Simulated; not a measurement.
**C2HS (charge −1): single-point calculation**

- system: C2HS, charge −1
- method: RKS PBE-D4/def2-TZVPPD

The geometry comes from this level: PBE0-D4/def2-TZVPD.

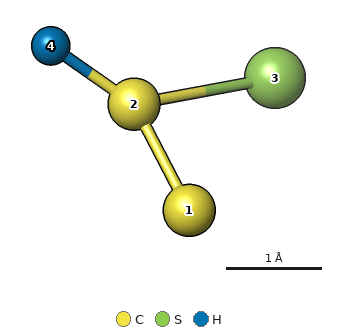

Fig. 1: The structure (ball-and-stick view, seen at a tilt; atoms are numbered from 1 in the order of the input). Bond lengths as drawn: C–C 1.30 Å, C–H 1.08 Å and C–S 1.80 Å.

**Input file**
```yaml
crystal:
  periodic: [false, false, false]
  atoms:
    - {symbol: C, position_ang: [-0.389663, -0.539032, 0.977687]}
    - {symbol: C, position_ang: [-0.269497, 0.159682, -0.106929]}
    - {symbol: S, position_ang: [1.437221, -0.422746, -0.060440]}
    - {symbol: H, position_ang: [-0.778060, 0.802097, -0.810319]}
basis:
  gaussian: {orbitals: "def2-TZVPPD.json"}
total_charge: -1
hamiltonian: {xc: pbe, dispersion: d4}
```

Machine: 2 threads of Intel Xeon @ 3.00GHz, 11 GiB of memory available, shared host.

Launch command:
```bash
dft run in.yaml --threads 2 --pin off --events-out ev --progress --plain --max-ram 4352MiB
```

**Log**
```
Functional definition: PBE
  name "PBE"
  cite "Perdew, Burke & Ernzerhof, Phys. Rev. Lett. 77, 3865 (1996) doi:10.1103/PhysRevLett.77.3865"
  parent pbe
  parameter kappa = 0.804
  parameter beta = 0.06672455060314922
  exchange = pbe_x(kappa = kappa, mu = beta*pi^2/3)
  correlation = pbe_c(beta = beta)
725 factors; their error is unknown
mean field evaluation 1: about -12913.4598 eV, gradient 3.8e1 eV
mean field evaluation 2: about -12867.9940 eV, gradient 1.1e2 eV
mean field evaluation 4: about -12916.4122 eV, gradient 1.7e1 eV
mean field evaluation 8: about -12917.1356 eV, gradient 1.0e-1 eV
mean field evaluation 16: about -12917.1169 eV, gradient 1.3e-4 eV
mean field -12917.11687425 eV, -474.6952895925 hartree, gradient 6.7e-5 eV, S^2 0.000000; 0 other end points of the search recorded, 0 dependent functions left out
reference -12917.11691868 eV, -474.6952912252 hartree; 15, 15 occupied and 127, 127 virtual orbitals, 725 factors
Total energy: -12917.20452016 eV, -474.6985105201 hartree
```

**Summary**

```tsv
quantity	value
outcome	converged
total energy	−12917.2045 eV
mean-field energy	−12917.1169 eV
dispersion energy	−0.0876 eV
SCF solution under orbital rotations	stable
wall time	1 s (CPU time 1.8 s)
peak memory	0.14 GiB
```
